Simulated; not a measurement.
# BHO (singlet): trial inputs and their diagnosis at distance B1–O2 = 4.025 Å

1 input is run for BHO (singlet) as typed; the log has to tell whether the result can be used and what must change.

Method: the settings change from run to run; program: unnamed code, Gaussian basis.

33 further runs of the same task are left out: 6 for a known fault of the program, 18 that didn't finish, 9 set aside as unsound or not needed.

### Step 1. The geometry

The geometry derives from a PBE0/def2-TZVP stationary point (not a proven minimum). One bond is set to the value named and the two fragments are kept rigid.

3 atoms, charge 0, spin multiplicity 1.

Atoms are counted from 1 here; the program's logs count them from 0.

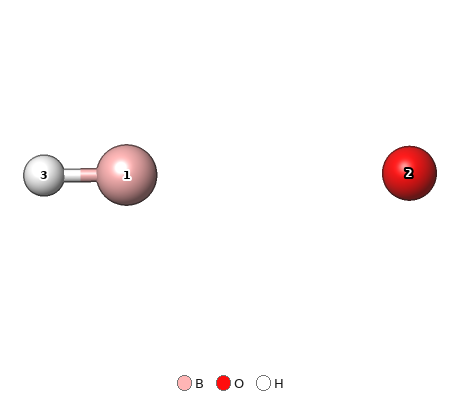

The geometry (boron pink, oxygen red, hydrogen white); atoms are numbered from 1 in the order of the file.

Geometry (Å):

```xyz
3
BHO
B     0.00000    0.00000    0.95076
O     0.00000    0.00000   -3.07424
H     0.00000    0.00000    2.12347
```

### Step 2. Attempt 1

The input, in.yaml:

```yaml
crystal:
  periodic: [false, false, false]
  atoms:
    - {symbol: B, position_ang: [0.000000, 0.000000, 0.950764]}
    - {symbol: O, position_ang: [0.000000, 0.000000, -3.074236]}
    - {symbol: H, position_ang: [0.000000, 0.000000, 2.123471]}
basis:
  gaussian: {orbitals: cc-pVDZ, point_charges: [{charge: 1.00, position_ang: [4.875, 0.979, 0.318]}]}
correlation: {method: fic_mrcisd_q, electrons: outside_noble_gas, active_space: {window: {electrons: 2, orbitals: 2}, states: [{multiplicity: 1, irrep: 12, weights: [1]}]}}
```

Run with:

```
$ dft run in.yaml --threads 1 --pin off --events-out ev --progress --plain --max-ram 2393MiB
```

The program printed:

```text
Functional definition: HF
  name "HF"
  cite "Fock, Z. Phys. 61, 126 (1930) doi:10.1007/BF01340294"
  parent pbe
  exchange = exact_x
  correlation = 0
the irreps are read with x along [-0.000, 0.000, 1.000], y along [0.980, 0.197, -0.000] and z along [-0.197, 0.980, -0.000] of the geometry given
513 factors; integrals over basis functions are off by at most 1.5e-7 eV
mean field evaluation 1: about -2676.9107 eV, gradient 7.0e1 eV
mean field evaluation 2: about -2676.9106 eV, gradient 7.0e1 eV
mean field evaluation 4: about -2709.2566 eV, gradient 2.4e1 eV
mean field evaluation 8: about -2715.4735 eV, gradient 1.2e0 eV
mean field evaluation 16: about -2715.4797 eV, gradient 6.8e-6 eV
mean field evaluation 32: about -2715.4794 eV, gradient 1.7e-2 eV
mean field evaluation 64: about -2715.4744 eV, gradient 3.8e-1 eV
mean field evaluation 96: about -2715.4713 eV, gradient 3.4e0 eV
mean field evaluation 128: about -2702.9452 eV, gradient 2.2e1 eV
mean field evaluation 160: about -2715.4146 eV, gradient 5.8e-7 eV
mean field -2715.47970942 eV, -99.7920387028 hartree, gradient 6.8e-6 eV, S^2 0.000000; 11 other end points of the search recorded, 0 dependent functions left out; unrestricted orbitals would lower it
reference -2715.47970942 eV, -99.7920387028 hartree; 7, 7 occupied and 26, 26 virtual orbitals, 513 factors
Error: the irrep 12 is not accepted for these orbitals, which take A', A'', or 1 to 2
```

It took 0.63 s on 1 thread of Intel Xeon Platinum 8259CL at 2.50GHz, shared host.

Diagnosis: The run stopped with an error. The symmetry label isn't in the molecule's group. Fix: name an irrep that the log lists.

### Step 3. How the runs ended

```
attempt                  level                ended                                             cause    time
      1  MRCISD+Q(2,2)/cc-pVDZ  stopped by an error  the symmetry label isn't in the molecule's group  0.63 s
```

1 stopped by an error.
